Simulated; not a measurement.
# NiWO4 (P2/c): from the listed cell to zero pressure, part 2 of 4

Where does the pressure of NiWO4 (P2/c) vanish?

DFT r²SCAN, scalar-relativistic, plane waves, PAW. The steps go on from the part before.

**3. Another level, run 2**

File input.yaml:

```yaml
crystal:
  lattice:
    - [4.6108820483, 0.0, -0.0002814444]
    - [0.0, 5.7077623202, 0.0]
    - [-0.0028759878, 0.0, 4.9518222991]
  atoms:
    - { symbol: Ni, position: [0.5, 0.6540081127, 0.25], spin: 2.0 }
    - { symbol: Ni, position: [0.5, 0.3459918873, 0.75], spin: 2.0 }
    - { symbol: W, position: [0.0, 0.1781810355, 0.25] }
    - { symbol: W, position: [0.0, 0.8218189645, 0.75] }
    - { symbol: O, position: [0.2204777995, 0.1097003434, 0.9308838614] }
    - { symbol: O, position: [0.7795222005, 0.1097003434, 0.5691161386] }
    - { symbol: O, position: [0.7795222005, 0.8902996566, 0.0691161386] }
    - { symbol: O, position: [0.2204777995, 0.8902996566, 0.4308838614] }
    - { symbol: O, position: [0.259798307, 0.3773573401, 0.4045502584] }
    - { symbol: O, position: [0.740201693, 0.3773573401, 0.0954497416] }
    - { symbol: O, position: [0.740201693, 0.6226426599, 0.5954497416] }
    - { symbol: O, position: [0.259798307, 0.6226426599, 0.9045502584] }
basis:
  ecutwfc: 500
  ecutrho_ratio: 4
kpoints:
  mp_grid: { grid: [6, 4, 6] }
hamiltonian:
  xc: r2scan
scf:
  occupations: { method: gaussian, width: 0.05 }
output:
  forces: true
  stress: true
  eigenvalues: true
  populations: true
magnetization:
  spin_polarized: true
relax:
  f_tol: 0.02
  max_steps: 40
  cell: { stress_tol: 0.2, fix: [volume] }
```

Run with:

```bash
$ dft run input.yaml --threads 8 --pin off --max-ram 22528MiB --backend cpu --events-out ev --progress --plain --runs-dir out
```

The log of the run:

```text
Warning: RAYON_NUM_THREADS=8 ignored (pool sized by the plan → 8); use --threads N
Engine: dft, x86_64-unknown-linux-gnu
Pseudopotentials: kind: paw
Pseudopotential: Ni, paw, valence charge 18, recommended cutoff 500 eV (meta_gga), Ni.paw
Pseudopotential: W, paw, valence charge 14, recommended cutoff 500 eV (meta_gga), W.paw
Pseudopotential: O, paw, valence charge 6, recommended cutoff 500 eV (meta_gga), O.paw
Functional definition: r2SCAN
  parameter k0 = 0.174
  parameter k1 = 0.065
  parameter a1 = 4.9479
  exchange = r2scan_x(k0 = k0, k1 = k1, a1 = a1)
  correlation = r2scan_c
Crystal: 12 atoms, lattice volume = 130.321 Å³
Basis set: ecut = 500 eV, 3313 PW (Γ), exchange–correlation on 144×180×160 points (64 copies of the dense FFT grid, shifted against one another)
Bands: 70, of which v1, the nominal top of the filled ones, is band 56 counted from 1 (55 counted from 0)
Symmetry: 4 space group operations
Space group: P2/c (ITA 13), of the structure as read, at distance tolerance 5.1e-5 Å
Magnetic group: BNS 13.65 (UNI 72), of the structure as read, at distance tolerance 5.1e-5 Å
k-points: 60 of 144
Non-local potential: Ni, projectors of the file, l = 0: 3, l = 1: 2, l = 2: 3, l = 3: 1
Non-local potential: W, projectors of the file, l = 0: 3, l = 1: 2, l = 2: 2, l = 3: 1
Non-local potential: O, projectors of the file, l = 0: 2, l = 1: 2, l = 2: 1
PAW form: soft (Blöchl's): semilocal exchange-correlation on the pseudo side does not see the compensation charge
PAW frozen core: Ni, regenerated for the run's functional (the file was generated under x = pbe(κ = 0.804, μ = 0.2195149727645171), c = pbe(β = 0.06672455060314922))
PAW frozen core: W, regenerated for the run's functional (the file was generated under x = pbe(κ = 0.804, μ = 0.2195149727645171), c = pbe(β = 0.06672455060314922))
PAW frozen core: O, regenerated for the run's functional (the file was generated under x = pbe(κ = 0.804, μ = 0.2195149727645171), c = pbe(β = 0.06672455060314922))
PAW one-centre angular grid: Ni, 590 points (default); XC on 160 Gauss nodes
PAW one-centre angular grid: W, 590 points (default); XC on 160 Gauss nodes
PAW one-centre angular grid: O, 302 points (default); XC on 160 Gauss nodes
Initial density: superposition of atomic densities (chi_scale 0.1, normalization cell, long waves kept (reshape's long-wave potential 0.13 eV rms))
Starting moments: Σ|m| = 4 μB on 2 of 12 sites
Initial wavefunctions: pseudopotential atomic-orbital guess
Functional: x = r2scan, c = r2scan; τ floored in thin density (d = 2e-4 eV/Å³)
SCF iter   1: F=—  HF=-37042.457503 eV  |F-HF|=—  |Δ(HF+E_count)|=         —  Δρ=1.49e-1 (↑8.87e-2 ↓1.49e-1)  dr2=7.23e1  dr2_τ=4.29e-1  dr2_m=2.29e0  M=3.986 μB ∫|m|=3.990 μB  β_m=1.00  ethr=3.10e-3  ⟨swp⟩=6.0  Hψ=29792  notcnv=0  defer=18
Mixer restart at iter 1: flushing history
preconditioner: auto → Kerker (q_TF=auto, 2.660 Å⁻¹)  [metal: Δε(μ)=0.014 eV  Ē_g=12.956 eV  σ=0.050 eV  W_gap=0.16  n_scr=38 (ndim 8)  ℏωp=29.1 eV  f_vac=0.002  D(μ)=1.43/eV (n_scr^D=6)]
spin=Collinear: Kerker preconditioning applied to the charge; magnetization (m = ρ↑ − ρ↓) channel mixes plain (no charge-response kernel on spin).
SCF iter   2: F=—  HF=-37037.089255 eV  |F-HF|=—  |Δ(HF+E_count)|=    5.37e0  Δρ=6.38e-2 (↑6.38e-2 ↓4.59e-2)  dr2=2.10e1  dr2_τ=1.32e-1  dr2_m=5.26e-1  M=4.000 μB ∫|m|=4.179 μB  β_m=1.00  ethr=3.10e-3  ⟨swp⟩=3.4  Hψ=18473  notcnv=0  defer=770  κ⁻¹=1.0e0(r=1)
preconditioner: auto → Resta (q_TF=auto, 2.660 Å⁻¹)  ε∞=6.5  [insulator: Δε(μ)=0.738 eV  Ē_g=12.442 eV  σ=0.050 eV  W_gap=1.00  n_scr=38 (ndim 8)  ℏωp=29.1 eV  f_vac=0.003  D(μ)=0.00/eV (n_scr^D=0)  ε∞_Penn≈6.5]
spin=Collinear: Resta preconditioning applied to the charge; magnetization (m = ρ↑ − ρ↓) channel mixes plain (no charge-response kernel on spin).
SCF iter   3: F=—  HF=-37036.100711 eV  |F-HF|=—  |Δ(HF+E_count)|=   9.89e-1  Δρ=2.50e-2 (↑2.44e-2 ↓2.50e-2)  dr2=3.49e0  dr2_τ=5.19e-2  dr2_m=6.38e-2  M=4.000 μB ∫|m|=4.217 μB  β_m=1.00  ethr=3.10e-3  ⟨swp⟩=2.9  Hψ=17497  notcnv=0  defer=1080  κ⁻¹=1.8e-1(r=2)
SCF iter   4: F=—  HF=-37036.293823 eV  |F-HF|=—  |Δ(HF+E_count)|=   1.93e-1  Δρ=1.74e-2 (↑1.74e-2 ↓1.48e-2)  dr2=9.14e-1  dr2_τ=1.10e-2  dr2_m=8.79e-3  M=4.000 μB ∫|m|=4.180 μB  β_m=1.00  ethr=3.10e-3  ⟨swp⟩=2.3  Hψ=9909  notcnv=0  defer=1080  κ⁻¹=9.5e-3(r=3)
SCF iter   5: F=—  HF=-37036.587611 eV  |F-HF|=—  |Δ(HF+E_count)|=   2.94e-1  Δρ=1.04e-2 (↑6.27e-3 ↓1.04e-2)  dr2=1.82e-1  dr2_τ=2.51e-3  dr2_m=1.28e-2  M=4.000 μB ∫|m|=4.140 μB  β_m=1.00  ethr=8.16e-4  ⟨swp⟩=3.0  Hψ=14945  notcnv=0  defer=1002  κ⁻¹=3.2e-3(r=4)
SCF iter   6: F=—  HF=-37036.788646 eV  |F-HF|=—  |Δ(HF+E_count)|=         —  Δρ=8.48e-3 (↑3.66e-3 ↓8.48e-3)  dr2=1.26e-1  dr2_τ=6.61e-4  dr2_m=9.36e-3  M=4.000 μB ∫|m|=4.127 μB  β_m=1.00  ethr=1.63e-4  ⟨swp⟩=3.4  Hψ=16366  notcnv=0  defer=914
Mixer restart at iter 6: flushing history
SCF iter   7: F=—  HF=-37036.811921 eV  |F-HF|=—  |Δ(HF+E_count)|=   2.33e-2  Δρ=5.01e-3 (↑4.08e-3 ↓5.01e-3)  dr2=7.78e-2  dr2_τ=4.44e-4  dr2_m=3.67e-4  M=4.000 μB ∫|m|=4.125 μB  β_m=1.00  ethr=1.12e-4  ⟨swp⟩=2.1  Hψ=9348  notcnv=0  defer=892  κ⁻¹=1.0e0(r=1)
SCF iter   8: F=—  HF=-37036.843671 eV  |F-HF|=—  |Δ(HF+E_count)|=   3.17e-2  Δρ=1.76e-3 (↑1.76e-3 ↓1.56e-3)  dr2=1.22e-2  dr2_τ=1.27e-4  dr2_m=5.11e-5  M=4.000 μB ∫|m|=4.119 μB  β_m=1.00  ethr=6.95e-5  ⟨swp⟩=2.4  Hψ=13523  notcnv=0  defer=893  κ⁻¹=1.0e-1(r=2)
SCF iter   9: F=—  HF=-37036.844514 eV  |F-HF|=—  |Δ(HF+E_count)|=   8.43e-4  Δρ=8.82e-4 (↑7.68e-4 ↓8.82e-4)  dr2=1.48e-3  dr2_τ=3.60e-5  dr2_m=1.19e-5  M=4.000 μB ∫|m|=4.117 μB  β_m=1.00  ethr=1.09e-5  ⟨swp⟩=2.0  Hψ=16345  notcnv=0  defer=893  κ⁻¹=9.3e-3(r=3)
SCF iter  10: F=—  HF=-37036.846366 eV  |F-HF|=—  |Δ(HF+E_count)|=   1.85e-3  Δρ=3.65e-4 (↑3.53e-4 ↓3.65e-4)  dr2=4.27e-4  dr2_τ=4.98e-6  dr2_m=8.60e-7  M=4.000 μB ∫|m|=4.119 μB  β_m=1.00  ethr=1.32e-6  ⟨swp⟩=2.0  Hψ=14030  notcnv=0  defer=900  κ⁻¹=8.0e-4(r=4)
SCF iter  11: F=—  HF=-37036.846853 eV  |F-HF|=—  |Δ(HF+E_count)|=   4.87e-4  Δρ=1.89e-4 (↑1.69e-4 ↓1.89e-4)  dr2=1.84e-4  dr2_τ=1.07e-6  dr2_m=7.25e-7  M=4.000 μB ∫|m|=4.119 μB  β_m=1.00  ethr=3.82e-7  ⟨swp⟩=2.0  Hψ=15249  notcnv=0  defer=900  κ⁻¹=2.3e-4(r=5)
SCF iter  12: F=—  HF=-37036.846805 eV  |F-HF|=—  |Δ(HF+E_count)|=   4.81e-5  Δρ=1.09e-4 (↑9.61e-5 ↓1.09e-4)  dr2=5.10e-5  dr2_τ=2.11e-7  dr2_m=2.53e-7  M=4.000 μB ∫|m|=4.119 μB  β_m=1.00  ethr=1.64e-7  ⟨swp⟩=2.0  Hψ=15120  notcnv=0  defer=902  κ⁻¹=7.6e-5(r=6)
SCF iter  13: F=—  HF=-37036.846867 eV  |F-HF|=—  |Δ(HF+E_count)|=   6.17e-5  Δρ=3.35e-5 (↑3.35e-5 ↓3.32e-5)  dr2=7.09e-6  dr2_τ=5.34e-8  dr2_m=7.91e-8  M=4.000 μB ∫|m|=4.119 μB  β_m=1.00  ethr=4.56e-8  ⟨swp⟩=2.0  Hψ=13560  notcnv=0  defer=901  κ⁻¹=3.1e-5(r=7)
SCF iter  14: F=—  HF=-37036.846867 eV  |F-HF|=—  |Δ(HF+E_count)|=   3.88e-7  Δρ=1.91e-5 (↑1.67e-5 ↓1.91e-5)  dr2=9.35e-7  dr2_τ=2.15e-8  dr2_m=2.49e-8  M=4.000 μB ∫|m|=4.119 μB  β_m=1.00  ethr=6.33e-9  ⟨swp⟩=2.0  Hψ=13670  notcnv=0  defer=900  κ⁻¹=4.8e-6(r=8)
SCF iter  15: F=—  HF=-37036.846869 eV  |F-HF|=—  |Δ(HF+E_count)|=   1.72e-6  Δρ=1.12e-5 (↑1.12e-5 ↓1.10e-5)  dr2=3.21e-7  dr2_τ=5.45e-9  dr2_m=9.83e-9  M=4.000 μB ∫|m|=4.119 μB  β_m=1.00  ethr=8.34e-10  ⟨swp⟩=2.8  Hψ=15527  notcnv=0  defer=900  κ⁻¹=1.4e-6(r=8)
SCF iter  16: F=—  HF=-37036.846869 eV  |F-HF|=—  |Δ(HF+E_count)|=   3.93e-7  Δρ=7.75e-6 (↑5.51e-6 ↓7.75e-6)  dr2=9.20e-8  dr2_τ=1.28e-9  dr2_m=5.59e-9  M=4.000 μB ∫|m|=4.119 μB  β_m=1.00  ethr=2.86e-10  ⟨swp⟩=2.6  Hψ=14266  notcnv=0  defer=900  κ⁻¹=2.4e-6(r=8)
SCF iter  17: F=-37036.846869 eV  HF=-37036.846869 eV  |F-HF|=1.24e-8  |Δ(HF+E_count)|=   8.74e-8  Δρ=3.50e-6 (↑3.24e-6 ↓3.50e-6)  dr2=2.61e-8  dr2_τ=8.59e-10  dr2_m=3.90e-10  M=4.000 μB ∫|m|=4.119 μB  ethr=8.22e-11  ⟨swp⟩=11.3  Hψ=39474  notcnv=0
SCF 1 converged in 17 iterations: F = -37036.846869 eV  dr2 = 2.61e-8
relax step   1: F+E_penalty+E_count = -37036.84686919 eV  Δ(F+E_penalty+E_count) = +0.000e0 eV  max|allowed force component| = 4.090e-1 eV/Å  Δτ_max = 0.0000 Å  P = -6.206 GPa  Ω = 130.321 Å³  fix = [volume]  reactions: volume -6.206 GPa  (17 SCF iters, dr2 threshold 1.00e-7 eV, accepted)
[... from here on, the SCF cycles and remarks between the steps are left out ...]
relax step   2: F+E_penalty+E_count = -37036.86983875 eV  Δ(F+E_penalty+E_count) = -2.297e-2 eV  max|allowed force component| = 1.512e-1 eV/Å  Δτ_max = 0.0129 Å  P = -4.448 GPa  Ω = 130.321 Å³  energy of the carried Pulay correction = -6.427e-17 eV  fix = [volume]  reactions: volume -4.448 GPa  (9 SCF iters, dr2 threshold 1.20e-6 eV, accepted)
relax step   3: F+E_penalty+E_count = -37036.87200532 eV  Δ(F+E_penalty+E_count) = -2.167e-3 eV  max|allowed force component| = 5.932e-2 eV/Å  Δτ_max = 0.0041 Å  P = -3.971 GPa  Ω = 130.321 Å³  energy of the carried Pulay correction = -8.569e-17 eV  fix = [volume]  reactions: volume -3.971 GPa  (7 SCF iters, dr2 threshold 1.20e-6 eV, accepted)
relax step   4: F+E_penalty+E_count = -37036.87254241 eV  Δ(F+E_penalty+E_count) = -5.371e-4 eV  max|allowed force component| = 3.953e-2 eV/Å  Δτ_max = 0.0033 Å  P = -3.917 GPa  Ω = 130.321 Å³  fix = [volume]  reactions: volume -3.917 GPa  (7 SCF iters, dr2 threshold 2.20e-7 eV, accepted)
relax step   5: F+E_penalty+E_count = -37036.87273730 eV  Δ(F+E_penalty+E_count) = -1.949e-4 eV  max|allowed force component| = 3.377e-2 eV/Å  Δτ_max = 0.0065 Å  P = -4.009 GPa  Ω = 130.321 Å³  energy of the carried Pulay correction = -8.569e-17 eV  fix = [volume]  reactions: volume -4.009 GPa  (8 SCF iters, dr2 threshold 9.77e-8 eV, accepted)
relax step   6: F+E_penalty+E_count = -37036.87283637 eV  Δ(F+E_penalty+E_count) = -9.907e-5 eV  max|allowed force component| = 4.851e-3 eV/Å  Δτ_max = 0.0015 Å  P = -3.998 GPa  Ω = 130.321 Å³  energy of the carried Pulay correction = -8.569e-17 eV  fix = [volume]  reactions: volume -3.998 GPa  (8 SCF iters, dr2 threshold 7.13e-8 eV, accepted)
relax step   7: F+E_penalty+E_count = -37036.87285312 eV  Δ(F+E_penalty+E_count) = -1.676e-5 eV  max|allowed force component| = 4.814e-3 eV/Å  Δτ_max = 0.0000 Å  P = -3.997 GPa  Ω = 130.321 Å³  fix = [volume]  reactions: volume -3.997 GPa  stress off target by 4.07e-2 GPa on what of the cell is left free  SCF on the basis re-selected at this cell (its energy is not comparable with the rows above)  (6 SCF iters)
basis re-selected at this cell: Δ(F+E_penalty+E_count) = -1.676e-5 eV, ΔP = +0.002 GPa vs the last step (what re-selecting the basis moved, of the pressure what is left beyond the Pulay correction that the steps carried, after the strain that the cell walked since its last selection, with what the two solves' SCF thresholds leave and, on support functions, any second-order correction that the steps lacked; it is no measure of the basis error at this ecutwfc). The dense FFT grid was sized anew with the basis: this SCF ran on 36×45×36 points, the steps before it on 36×45×40, so part of this shift can come from that change (see relax.cell in the input reference). This SCF's stress stands 4.07e-2 GPa from its target on what of the cell is left free (relax.cell.stress_tol is 2.00e-1 GPa) and its largest allowed force component is 4.81e-3 eV/Å (relax.f_tol is 2.00e-2 eV/Å): within both
SCF converged after 6 iterations
Stability not checked: this state was not tested for a lower state beside it, because the mixer in use, unlike msr1, does not test its closes by its own steps (another_mixer; see scf.mixing.algorithm and scf.lower_state_search)
Magnetization: 4.0000 μB (58.0000 up, 54.0000 down)
Absolute magnetization: 4.1140 μB (∫|ρ↑−ρ↓|, with the PAW one-centre terms)
Spin contamination: 0.0103 ħ² per cell (⟨S²⟩ above its minimum at these occupations)
Per-site moments (μB) at R_I (Å): [(1.6571058119766444, 0.8461045173458647), (1.657105811976644, 0.8461045173458648), (0.025784799496818524, 0.7446560377749354), (0.025784799496818524, 0.744656037774936), (0.04620339072508496, 0.7870874292757845), (0.04620339072508505, 0.7870874292757848), (0.04620339072508498, 0.7870874292757841), (0.046203390725084864, 0.7870874292757843), (0.06856486276625878, 0.7446560377749354), (0.06856486276625892, 0.7446560377749356), (0.0685648627662587, 0.7446560377749363), (0.06856486276625853, 0.744656037774936)]
Free energy (F): -37036.872853 eV
Harris-Foulkes:  -37036.872853 eV  (|F-HF|=4.66e-10)
Internal energy: -37036.872853 eV  (E = F + TS)
E sigma→0 (E₀):  -37036.872853 eV
Fermi energy:    10.805001 eV
--- Per-component energies (eV) ---
  E_band       = -1403.176170
  E_kinetic    = 2846.990785
  E_local      = -13475.752938  (includes V_loc(G=0)·N_el)
  E_nonlocal   = 1670.232009
  E_hartree    = 5361.729877
  E_xc         = -1232.132120
  E_vxc        = -1580.529107  (∫ρ·V_xc dr)
  E_paw        = -21757.100034  (= ΣΔE_a)
  E_vpaw       = -1683.393814  (= ΣTr[D̂ρ^β])
  E_aug_tail   = 0.008277  (compensation charges beyond the density's cutoff)
  E_vtau       = 95.809302  (kinetic-family band-sum trace: ∫τ·v_τ [+ j·A + Jᵃ·Aᵃ] dr)
  E_ewald      = -10448.817147
  E_core_change = -2.031562  (= ΣΔE_core)
  E_smearing   = -0.000000  (= −TS)
  E_closure    = -0.000000  (closes the sum)
  Σ components = -37036.872853   (vs F -37036.872853, Δ=0.00e0)
--- Forces (eV/Å), atoms counted from 1 ---
  atom   1  Ni     0.00000000    -0.00212292    -0.00000000
  atom   2  Ni    -0.00000000     0.00212292     0.00000000
  atom   3  W      0.00000000    -0.00481394    -0.00000000
  atom   4  W     -0.00000000     0.00481394     0.00000000
  atom   5  O     -0.00308905    -0.00028595     0.00254646
  atom   6  O      0.00308905    -0.00028595    -0.00254646
  atom   7  O      0.00308905     0.00028595    -0.00254646
  atom   8  O     -0.00308905     0.00028595     0.00254646
  atom   9  O      0.00060953     0.00182032     0.00384380
  atom  10  O     -0.00060953     0.00182032    -0.00384380
  atom  11  O     -0.00060953    -0.00182032    -0.00384380
  atom  12  O      0.00060953    -0.00182032     0.00384380
  max |Σ_I F_I| component: 2.17e-18 eV/Å
--- Stress (GPa, compression-positive) ---
       -4.009654       0.000000       0.030143
        0.000000      -4.007471      -0.000000
        0.030038      -0.000000      -3.972781
  P = ⅓ Tr σ = -3.9966 GPa (-39.966 kbar)
--- Band table (eV; the first three rows and the last of 120) ---
  k-point 0 ↑: bands = ["-98.0954", "-98.0949", "-67.0193", "-67.0104", "-56.9939", "-56.9907", "-56.9826", "-56.9807", "-56.9683", "-56.9655", "-30.7408", "-30.7030", "-30.6553", "-30.6039", "-30.5671", "-30.5338", "-10.3121", "-9.1022", "-8.9726", "-8.8461", "-8.8442", "-8.7300", "-8.3070", "-8.0912", "2.8035", "3.2080", "3.4898", "3.5616", "3.9935", "4.1299", "4.3543", "4.5561", "4.7190", "5.3460", "5.4247", "5.7287", "5.9438", "5.9966", "6.4126", "6.5185", "6.6852", "7.0638", "7.5494", "7.5855", "7.6000", "7.9130", "8.0023", "8.1438", "8.2783", "8.4273", "8.4817", "8.5605", "8.6184", "8.8270", "8.8605", "8.8969", "9.0177", "9.6466", "12.8365", "13.1783", "13.2956", "13.4406", "14.0800", "14.2657", "16.0577", "17.0685", "17.7220", "17.9931", "18.4158", "20.7850"]
[... 3 lines left out ...]
--- Relaxed structure (6 steps of the walk, 6 accepted, 1 SCFs on fresh bases) ---
  F+E_penalty+E_count = -37036.87285312 eV   max|allowed force component| = 4.814e-3 eV/Å   (the final SCF, on the basis selected at the relaxed cell)
  cell:  # Å, volume = 130.3212 Å³
    - [4.629481378445947, -6.662885526113751e-20, -0.0005815155338013871]
    - [-8.277424742712263e-20, 5.706569399149925, -4.8344256474175706e-18]
    - [-0.0032109994721515353, -4.1941092364299265e-18, 4.932959153012752]
  atoms:
    - { symbol: Ni, position: [0.5000000000000001, 0.6565647988836557, 0.25000000000000006] }
    - { symbol: Ni, position: [0.5, 0.34343520111634424, 0.7500000000000001] }
    - { symbol: W, position: [5.421010862427522e-20, 0.17972737801090424, 0.25000000000000006] }
    - { symbol: W, position: [1.0842021724855044e-19, 0.8202726219890959, 0.7500000000000001] }
    - { symbol: O, position: [0.2180567929416574, 0.10956318463146486, 0.9321161215670385] }
    - { symbol: O, position: [0.7819432070583424, 0.10956318463146486, 0.5678838784329616] }
    - { symbol: O, position: [0.7819432070583425, 0.8904368153685347, 0.06788387843296151] }
    - { symbol: O, position: [0.21805679294165742, 0.8904368153685347, 0.43211612156703844] }
    - { symbol: O, position: [0.2586770301700665, 0.37606690222405587, 0.40315519833892244] }
    - { symbol: O, position: [0.7413229698299334, 0.37606690222405587, 0.09684480166107759] }
    - { symbol: O, position: [0.7413229698299334, 0.623933097775944, 0.5968448016610776] }
    - { symbol: O, position: [0.25867703017006655, 0.623933097775944, 0.9031551983389225] }
--- Löwdin populations: 12 sites ---
  site symbol       q [e]    m [muB]
     0     Ni     16.7043     1.6456
     1     Ni     16.7043     1.6456
     2      W     12.0672     0.0558
     3      W     12.0672     0.0558
     4      O      6.7666     0.0596
     5      O      6.7666     0.0596
     6      O      6.7666     0.0596
     7      O      6.7666     0.0596
     8      O      6.7212     0.0877
     9      O      6.7212     0.0877
    10      O      6.7212     0.0877
    11      O      6.7212     0.0877
  spilling = 0.004516 (of n_electrons = 112.000000)
```

It took 4.8 min on 8 threads of Intel Xeon at 2.10GHz (Emerald Rapids), shared host; peak memory 1.8 GiB.

The steps of the relaxation:

```csv
step,energy from step 1 (meV/atom),largest force component (eV/Å),pressure (GPa),volume (Å³/atom)
1,0.0,0.409,-6.21,10.860
2,-1.9,0.151,-4.45,10.860
3,-2.1,0.059,-3.97,10.860
4,-2.1,0.040,-3.92,10.860
5,-2.2,0.034,-4.01,10.860
6,-2.2,0.005,-4.00,10.860
7,-2.2,0.005,-4.00,10.860
```

Step 1 is the start. Step 7 repeats the geometry before it on a plane-wave basis chosen anew for the final cell, which leaves the energy as it was. The run keeps the 4 symmetry operations that it found, so it can't reach a distortion that breaks them.

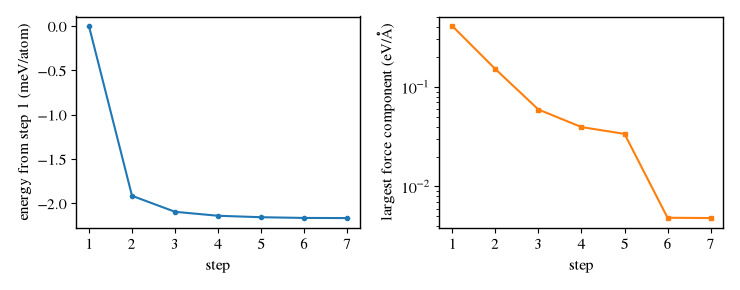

Energy and largest force along the relaxation.

In short: volume 10.860 Å³/atom, pressure -4.00 GPa, gap on the mesh 1.77 eV, moments in the atoms' spheres Ni 1.66; O 0.07 μB.

(Part 2 of 4 ends here.)
